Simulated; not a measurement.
# Cs2TiF6: what the settings do to the optical spectrum

How far do the settings move the optical read-outs of Cs2TiF6?

Main program and level: unnamed code; DFT, PBE, plane-wave PAW, default files, scalar-relativistic, independent-particle optical response without local fields.

## Step 1: Starting point

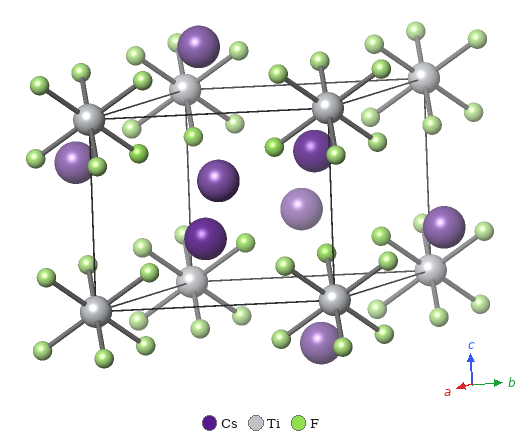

Start, viewed slightly off an axis; caesium purple, titanium light grey, fluorine green. Some periodic images of atoms are drawn too.

## Step 2: Spectrum

With the density converged, the vertical transitions are summed over the zone.

The input, input.yaml:

```yaml
crystal:
  lattice:
    - [6.213, 0.0, 0.0]
    - [-3.1065, 5.3806158337, 0.0]
    - [0.0, 0.0, 5.004]
  atoms:
    - { symbol: Cs, position: [0.3333333333, 0.6666666667, 0.6928] }
    - { symbol: Cs, position: [0.6666666667, 0.3333333333, 0.3072] }
    - { symbol: Ti, position: [0.0, 0.0, 0.0] }
    - { symbol: F, position: [0.856, 0.712, 0.7917] }
    - { symbol: F, position: [0.288, 0.144, 0.7917] }
    - { symbol: F, position: [0.856, 0.144, 0.7917] }
    - { symbol: F, position: [0.712, 0.856, 0.2083] }
    - { symbol: F, position: [0.144, 0.288, 0.2083] }
    - { symbol: F, position: [0.144, 0.856, 0.2083] }
kpoints:
  mp_grid: { grid: [4, 4, 5] }
scf:
  occupations: { method: fixed }
hamiltonian:
  xc: pbe
  pseudopotentials: { kind: paw }
output:
  optics:
    e_range: [0, 14]
    de: 0.05
    sigma: 0.1
    nscf_kmesh: { grid: [6, 6, 4] }
    bands: { spectra_wanted_up_to: 14 }
```

Run with:

```console
$ dft run input.yaml --threads 4 --pin off --max-ram 8192MiB --backend cpu --events-out ev --progress --plain --runs-dir out
```

Numbers of over 12 decimals in the logs are rounded to 6 here.

The log of the run:

```text
[...]
Crystal: 9 atoms, lattice volume = 167.283 Å³
Basis set: ecut = 420 eV, 3287 PW (Γ)
Bands: 45, of which v1, the nominal top of the filled ones, is band 36 counted from 1 (35 counted from 0)
[...]
Space group: P-3m1 (ITA 164), of the structure as read, at distance tolerance 5.5e-5 Å
k-points: 14 of 80
[...]
preconditioner: auto → Resta (q_TF=auto, 2.371 Å⁻¹)  ε∞=3.7  [insulator: Δε(μ)=5.182 eV  Ē_g=13.918 eV  n_scr=32 (ndim 8)  ℏωp=23.0 eV  f_vac=0.090  ε∞_Penn≈3.7]
[...]
SCF 1 converged in 9 iterations: F = -18704.163082 eV  dr2 = 7.93e-12
[...]
SCF converged after 9 iterations
Free energy (F): -18704.163082 eV
[...]
Fermi energy:    1.772040 eV
[...]
(head of the table of spectra)
# eps_inf(xx yy zz) = 2.768052 2.768052 2.691927
# eps_inf_bands = all
# eps_inf_summed_bands(xx yy zz) = 2.597146 2.597146 2.515798
# eps_inf_completed(xx yy zz) = 2.768052 2.768052 2.691927
# k_sum = mesh_cells
# eps2_relative_error = 0.0028
# eps_inf_relative_error = 0.0041
# f_sum_n_eff(xx yy zz) = 31.456862 31.456862 31.032515 of n_electrons = 72.000000
# f_sum_n_eff_momentum_only(xx yy zz) = 27.791724 27.791724 27.487112
# n_bands = 79
# n_bands_set_by = photon_energy
# valid_up_to_ev = 20.769813
# loss_band_truncation_warned_of = loss_summed_bands_zz
# evaluated_top_ev = 77.350000
# all_electron_strengths = true
# band_completion = completed
# lanczos_steps = 10
# wanted_up_to_ev = 14.000000
# change_inside_cells = 0.0019 (estimated)
```

Wall time 38 s (4 threads of Intel Xeon 6975P-C (Granite Rapids), shared host); peak memory 1.8 GiB; 2.5 min of CPU time.

Read-outs, printed or worked out from the files:

- electronic dielectric constant ε∞, mean over x, y and z (by symmetry where fewer were run): 2.743
- absorption onset, first axis (α over 10⁴ cm⁻¹, or the direct gap if that lies higher): 5.203 eV
- main peak of Im epsilon, first axis: 5.787 eV
- centre of weight of the strongest loss peak in the window: 6.182 eV
- least direct gap on the mesh: 5.174 eV
- bands summed: 79
- spectra valid up to: 20.77 eV
- program's estimate of the k-sum error in Im epsilon: 0.28 %
- electrons in the f-sum: 31.46

The Im ε has structure finer than the step of the table below, so its rows give means over 1 eV, whole bins alone (the curve runs from 0 to 14 eV). Peaks (eV: height): E ∥ x or y 5.8: 5.92, 6.6: 1.55, 8.3: 5.38, 9.2: 4.71, 11.7: 2.17; E ∥ z 5.7: 6.02, 6.6: 1.05, 8.3: 6.77, 9.2: 4.90, 13.8: 5.47.

Table of Im ε by photon energy; means over each step:

| photon energy (eV) | E ∥ x or y | E ∥ z |
| --- | --- | --- |
| 4 | 0 | 0 |
| 5 | 0.103 | 0.357 |
| 6 | 2.71 | 2.17 |
| 7 | 0.395 | 0.233 |
| 8 | 1.73 | 1.71 |
| 9 | 2.47 | 2.37 |
| 10 | 1.45 | 1.15 |
| 11 | 1.59 | 1.18 |
| 12 | 1.70 | 1.66 |
| 13 | 1.85 | 1.89 |

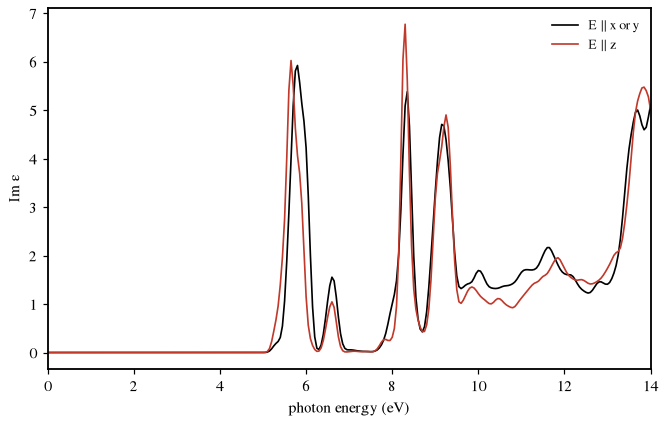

Im ε against photon energy.

## Step 3: Functional LDA

The cell stays as it is, so only the potential changes with the functional.

This step: DFT, LDA, plane-wave PAW, default files, scalar-relativistic, independent-particle optical response without local fields.

input.yaml: that of step 2 with these lines changed.

```diff
@@ -20,3 +20,3 @@
 hamiltonian:
-  xc: pbe
+  xc: lda
   pseudopotentials: { kind: paw }
```

The log of the run:

```text
[...]
Crystal: 9 atoms, lattice volume = 167.283 Å³
Basis set: ecut = 420 eV, 3287 PW (Γ)
Bands: 45, of which v1, the nominal top of the filled ones, is band 36 counted from 1 (35 counted from 0)
[...]
k-points: 14 of 80
[...]
SCF 1 converged in 10 iterations: F = -18235.601192 eV  dr2 = 1.29e-12
[...]
SCF converged after 10 iterations
Free energy (F): -18235.601192 eV
[...]
Fermi energy:    1.371131 eV
[...]
(head of the table of spectra)
# eps_inf(xx yy zz) = 2.838790 2.838790 2.758427
# eps_inf_bands = all
# eps_inf_summed_bands(xx yy zz) = 2.672755 2.672755 2.588539
# eps_inf_completed(xx yy zz) = 2.838790 2.838790 2.758427
# k_sum = mesh_cells
# eps2_relative_error = 0.0030
# eps_inf_relative_error = 0.0041
# f_sum_n_eff(xx yy zz) = 31.996808 31.996808 31.657922 of n_electrons = 72.000000
# f_sum_n_eff_momentum_only(xx yy zz) = 28.405535 28.405535 28.175554
# n_bands = 80
# n_bands_set_by = photon_energy
# valid_up_to_ev = 20.641310
# loss_band_truncation_warned_of = loss_summed_bands_xx loss_summed_bands_yy loss_summed_bands_zz
# evaluated_top_ev = 76.500000
# all_electron_strengths = true
# band_completion = completed
# lanczos_steps = 10
# wanted_up_to_ev = 14.000000
# change_inside_cells = 0.0020 (estimated)
```

Run time: 38 s. Hardware: 4 threads; peak memory 1.8 GiB; 2.5 min of CPU time.

Numbers from this step:

| Item | Value |
| --- | --- |
| electronic dielectric constant ε∞, mean over x, y and z (by symmetry where fewer were run) | 2.812 |
| absorption onset, first axis (α over 10⁴ cm⁻¹, or the direct gap if that lies higher) | 5.140 eV |
| main peak of Im epsilon, first axis | 5.745 eV |
| centre of weight of the strongest loss peak in the window | 6.15 eV |
| least direct gap on the mesh | 5.113 eV |
| bands summed | 80 |
| spectra valid up to | 20.64 eV |
| program's estimate of the k-sum error in Im epsilon | 0.3 % |
| electrons in the f-sum | 32.00 |

The Im ε, E ∥ x or y has structure finer than the step of the table below, so its rows give means over 1 eV, whole bins alone (the curve runs from 0 to 14 eV). Peaks (eV: height): base run 5.8: 5.92, 6.6: 1.55, 8.3: 5.38, 9.2: 4.71, 11.7: 2.17; functional LDA 5.8: 6.01, 6.6: 1.51, 8.3: 5.45, 9.2: 4.54, 11.4: 2.30, 13.8: 5.06.

The runs together, line E ∥ x or y. Table of Im ε, E ∥ x or y by photon energy; means over each step:

| photon energy (eV) | base run | functional LDA |
| --- | --- | --- |
| 4 | 0 | 0 |
| 5 | 0.103 | 0.191 |
| 6 | 2.71 | 2.80 |
| 7 | 0.395 | 0.367 |
| 8 | 1.73 | 1.87 |
| 9 | 2.47 | 2.72 |
| 10 | 1.45 | 1.59 |
| 11 | 1.59 | 1.82 |
| 12 | 1.70 | 1.71 |
| 13 | 1.85 | 2.80 |

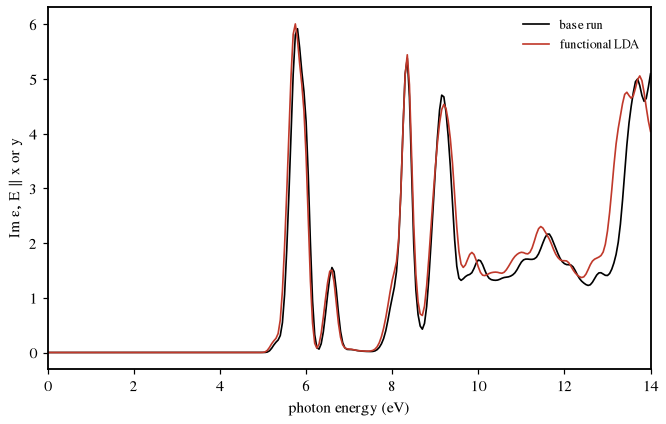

Im ε, E ∥ x or y against photon energy.

ε∞ goes from 2.74 to 2.81, the least direct gap goes from 5.17 to 5.11 eV, the onset goes from 5.20 to 5.14 eV and the main peak goes from 5.79 to 5.74 eV, at about the same cost.

## Step 4: Functional r2SCAN

Against step 2, at the same geometry, the functional and the cutoff change.

One rung up from the GGA: a meta-GGA.

This step: DFT, r2SCAN, plane-wave PAW, default files, scalar-relativistic, independent-particle optical response without local fields.

input.yaml: that of step 3 with these lines changed.

```diff
@@ -20,3 +20,3 @@
 hamiltonian:
-  xc: lda
+  xc: r2scan
   pseudopotentials: { kind: paw }
```

Total energies of two functionals don't compare. The cutoff isn't typed and follows the default for these files.

The log of the run:

```text
[...]
Crystal: 9 atoms, lattice volume = 167.283 Å³
Basis set: ecut = 500 eV, 4303 PW (Γ), exchange–correlation on 192×192×160 points (64 copies of the dense FFT grid, shifted against one another)
Bands: 45, of which v1, the nominal top of the filled ones, is band 36 counted from 1 (35 counted from 0)
[...]
k-points: 14 of 80
[...]
SCF 1 converged in 10 iterations: F = -18749.308144 eV  dr2 = 6.99e-12
[...]
SCF converged after 10 iterations
Free energy (F): -18749.308144 eV
[...]
Fermi energy:    1.197106 eV
[...]
(head of the table of spectra)
# eps_inf(xx yy zz) = 2.600181 2.600181 2.534576
# eps_inf_bands = all
# eps_inf_summed_bands(xx yy zz) = 2.431260 2.431260 2.359508
# eps_inf_completed(xx yy zz) = 2.600181 2.600181 2.534576
# k_sum = mesh_cells
# eps2_relative_error = 0.0037
# eps_inf_relative_error = 0.0040
# f_sum_n_eff(xx yy zz) = 32.270464 32.270464 31.730284 of n_electrons = 72.000000
# f_sum_n_eff_momentum_only(xx yy zz) = 26.045799 26.045799 25.665800
# n_bands = 78
# n_bands_set_by = photon_energy
# valid_up_to_ev = 21.870621
[...]
# evaluated_top_ev = 80.350000
# all_electron_strengths = true
# band_completion = completed
# lanczos_steps = 11
# wanted_up_to_ev = 14.000000
# change_inside_cells = 0.0013 (estimated)
```

Wall time 58 s (4 threads); peak memory 2.1 GiB; 3.7 min of CPU time.

Numbers from this step:

```
electronic dielectric constant ε∞, mean over x, y and z (by symmetry where fewer were run) : 2.578
absorption onset, first axis (α over 10⁴ cm⁻¹, or the direct gap if that lies higher)      : 5.683 eV
main peak of Im epsilon, first axis                                                        : 6.282 eV
centre of weight of the strongest loss peak in the window                                  : 6.65 eV
least direct gap on the mesh                                                               : 5.655 eV
bands summed                                                                               : 78
spectra valid up to                                                                        : 21.87 eV
program's estimate of the k-sum error in Im epsilon                                        : 0.37 %
electrons in the f-sum                                                                     : 32.27
```

The Im ε, E ∥ x or y has structure finer than the step of the table below, so its rows give means over 0.5 eV, whole bins alone (the curve runs from 0 to 14 eV). Peaks (eV: height): base run 5.80: 5.92, 6.60: 1.55, 8.35: 5.38, 9.15: 4.71, 11.65: 2.17; functional r2SCAN 6.30: 5.35, 7.10: 1.43, 8.85: 5.00, 9.70: 4.55, 12.35: 1.95.

The runs together, line E ∥ x or y. Im ε, E ∥ x or y against photon energy; means over each step:

| photon energy (eV) | base run | functional r2SCAN |
| --- | --- | --- |
| 4.5 | 0 | 0 |
| 5.0 | 0.0189 | 0 |
| 5.5 | 1.92 | 0.0217 |
| 6.0 | 3.51 | 1.89 |
| 6.5 | 0.833 | 3.05 |
| 7.0 | 0.132 | 0.776 |
| 7.5 | 0.0393 | 0.101 |
| 8.0 | 1.28 | 0.0265 |
| 8.5 | 2.55 | 1.05 |
| 9.0 | 3.03 | 2.40 |
| 9.5 | 2.21 | 2.55 |
| 10.0 | 1.53 | 1.93 |
| 10.5 | 1.35 | 1.25 |
| 11.0 | 1.60 | 1.37 |
| 11.5 | 1.95 | 1.33 |
| 12.0 | 1.68 | 1.75 |
| 12.5 | 1.31 | 1.83 |
| 13.0 | 1.53 | 1.34 |
| 13.5 | 3.91 | 1.28 |

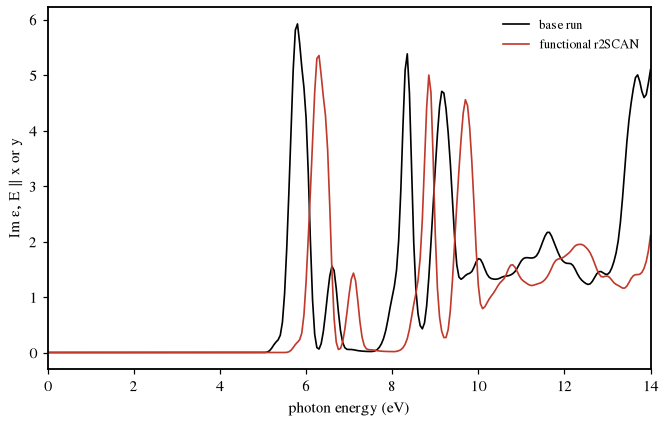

Im ε, E ∥ x or y against photon energy.

ε∞ goes from 2.74 to 2.58, the least direct gap goes from 5.17 to 5.65 eV, the onset goes from 5.20 to 5.68 eV and the main peak goes from 5.79 to 6.28 eV, at 1.5 times the base run's time.

## Step 5: Static response with local fields, r2SCAN

Perturbation theory gives the static response with local fields and the functional's kernel, and it needs no empty bands.

This step: DFT, r2SCAN, plane-wave PAW, default files, scalar-relativistic, static field response by perturbation theory with local fields.

input.yaml: that of step 4 with these lines changed.

```diff
@@ -22,8 +22,2 @@
   pseudopotentials: { kind: paw }
-output:
-  optics:
-    e_range: [0, 14]
-    de: 0.05
-    sigma: 0.1
-    nscf_kmesh: { grid: [6, 6, 4] }
-    bands: { spectra_wanted_up_to: 14 }
+dielectric: {}
```

The log of the run:

```text
[...]
Crystal: 9 atoms, lattice volume = 167.283 Å³
Basis set: ecut = 500 eV, 4303 PW (Γ), exchange–correlation on 192×192×160 points (64 copies of the dense FFT grid, shifted against one another)
Bands: 45, of which v1, the nominal top of the filled ones, is band 36 counted from 1 (35 counted from 0)
[...]
k-points: 27 of 80 (irreducible under 2 space group operations, time reversal used)
[...]
SCF 1 converged in 10 iterations: F = -18749.308144 eV  dr2 = 7.94e-12
[...]
DFPT response loops at Γ: preconditioner auto → none (the input reference at scf.mixing.eps_inf says where Resta's filter doesn't serve); β = 0.50; Broyden in place of MSR1
SCF converged after 10 iterations
Free energy (F): -18749.308144 eV
[...]
Fermi energy:    1.197106 eV
[...]
ε∞ (high-frequency dielectric tensor):
[...]
```

Run time: 41 s. Hardware: 4 threads; peak memory 2.4 GiB; 2.6 min of CPU time.

Read-outs, printed or worked out from the files:

```
electronic dielectric constant ε∞, mean over x, y and z (by symmetry where fewer were run) : 2.339
```

ε∞ with local fields:

```
2.37 0.00 0.00
0.00 2.37 0.00
0.00 0.00 2.28
```

Diagonal elements. Born, by row:

| atom | Z*xx (e) | Z*yy (e) | Z*zz (e) |
| --- | --- | --- | --- |
| Cs1 | 1.427 | 1.427 | 1.305 |
| Cs2 | 1.427 | 1.427 | 1.305 |
| Ti3 | 4.433 | 4.433 | 4.106 |
| F4 | -0.849 | -1.58 | -1.119 |
| F5 | -1.397 | -1.032 | -1.119 |
| F6 | -1.397 | -1.032 | -1.119 |
| F7 | -1.397 | -1.032 | -1.119 |
| F8 | -0.849 | -1.58 | -1.119 |
| F9 | -1.397 | -1.032 | -1.119 |

The principal values of the ε∞ with local fields are 2.28, 2.37 and 2.37.

## Step 6: Runs side by side

Missteps, static runs and runs along another axis are left out of this table.

Times are for 4 threads of Intel Xeon 6975P-C (Granite Rapids), shared host. The series side by side:

| no. | run | electronic dielectric constant ε∞, mean over x, y and z (by symmetry where fewer were run) | least direct gap on the mesh (eV) | absorption onset, first axis (α over 10⁴ cm⁻¹, or the direct gap if that lies higher) (eV) | main peak of Im epsilon, first axis (eV) | time | memory (GiB) |
| --- | --- | --- | --- | --- | --- | --- | --- |
| 1 | spectrum | 2.743 | 5.174 | 5.203 | 5.787 | 38 s | 1.8 |
| 2 | functional LDA | 2.812 | 5.113 | 5.140 | 5.745 | 38 s | 1.8 |
| 3 | functional r2SCAN | 2.578 | 5.655 | 5.683 | 6.282 | 58 s | 2.1 |

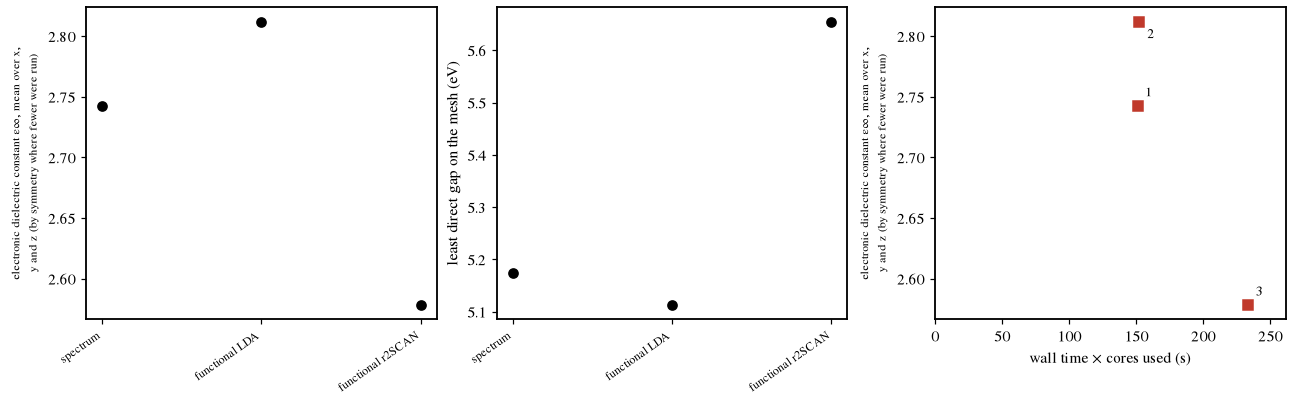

The series as plots; the last panel sets the first result against cost, with the runs numbered as in the table.

## Step 7: What came out

- electronic dielectric constant ε∞, mean over x, y and z (by symmetry where fewer were run) (independent particles): 2.74
- absorption onset, first axis (α over 10⁴ cm⁻¹, or the direct gap if that lies higher): 5.20 eV
- main peak of Im epsilon, first axis: 5.79 eV
- centre of weight of the strongest loss peak in the window, first axis: 6.18 eV
- electronic dielectric constant ε∞, mean over x, y and z (by symmetry where fewer were run) (static response with local fields, r2SCAN): 2.34

**Reading.** ε∞ moves most in “functional r2SCAN” (-6 %) and “functional LDA” (+3 %). The absorption coefficient passes 10⁴ cm⁻¹ at 5.20 eV, in the ultraviolet, so the visible is passed. Across the runs of step 6 the electronic dielectric constant ε∞, mean over x, y and z (by symmetry where fewer were run) runs from 2.58 (functional r2SCAN) to 2.81 (functional LDA), while the wall time spans a factor of 1.5. In the base spectrum excitons and phonon-assisted transitions are missing, and so are local fields; PBE gaps are as a rule too small, which pulls the onset down and ε∞ up. In the base run ε includes the program's bounded estimate of what the bands above those summed add. Spin-orbit coupling is left out although heavy atoms are present.

[Logs are printed without paths, hosts, clocks, repeated set-up lines and the standing remarks that a program may print on its own settings, such as how far it seeks lower states.]

[Hosts, paths, dates, database ids (printed as entryN), source tags and the programs' standing remarks are cut or masked in the printed files.]
